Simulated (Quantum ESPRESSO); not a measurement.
Two runs for the O K edge of atom 2 in LiTiO2 (R-3m). Run A: Quantum ESPRESSO XSpectra, LDA + U (Ti 3 eV), excited-electron core hole (neutral cell), 16-atom cell with 5.8 Å between holes, 6×6×6 k points, dipole transitions, Lorentzian half width 0.4 eV. Run B differs in one choice.

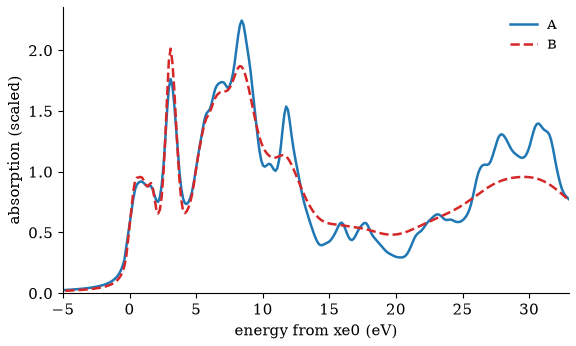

Energy from the energy zero of the input (xe0, at the border of filled and empty states); intensity scaled to a mean of 1 over the first 20 eV.

**Question.** What was changed?
a) the size of the supercell
b) the k mesh of the field
c) the k mesh of the spectrum
d) the broadening

(d): run B changes the broadening from Lorentzian half width 0.4 eV to Lorentzian half width 0.3 eV up to 4 eV, rising linearly to 2.5 eV at 25 eV. The scaled spectrum changes by 12 % r.m.s. Another feature, at 3.1 eV (2.01), becomes the highest below 16 eV; the one at 8.4 eV (2.24) is now at 8.3 eV (1.87). Other settings could leave a like mark; this is the one that was changed.

Measured cost of this study's runs, whether or not they are used above (LDA+U, LiTiO2, cutoff 52 Ry), on shared hosts:

| program | run | atoms | k-mesh | core hole | hardware | wall time |
| --- | --- | --- | --- | --- | --- | --- |
| Quantum ESPRESSO's pw.x | SCF | 4 | 11×11×11 | – | 4 MPI ranks of Arm Neoverse V2 | 3.3 min |
| Quantum ESPRESSO's pw.x | SCF | 16 | 5×5×5 | XCH | 4 MPI ranks of Arm Neoverse V2 | 6.6 min |
| Quantum ESPRESSO's xspectra.x | absorption spectrum | 16 | 6×6×6 | XCH | 4 MPI ranks of Arm Neoverse V2 | 7.4 min |
| Quantum ESPRESSO's xspectra.x | a stored spectrum broadened anew | 16 | 6×6×6 | XCH | 1 thread of Arm Neoverse V2 | 6.2 s |

Each time is that of one step. Some steps read the files of earlier runs, which need not all be listed here.

[Hosts, paths, dates, database ids (printed as entryN), source tags and the programs' standing remarks are cut or masked in the printed files.]

[Lists of maxima count a maximum above −3 eV only where it reaches 4 % of the highest in the window and stands out from its surroundings by 2 % of it (1.5 % where it reaches 55 %); shoulders and weaker maxima are passed over, and of the rest the first, up to two pre-edge ones and the few strongest are named.]

[This study's Quantum ESPRESSO runs used version 7.5.]
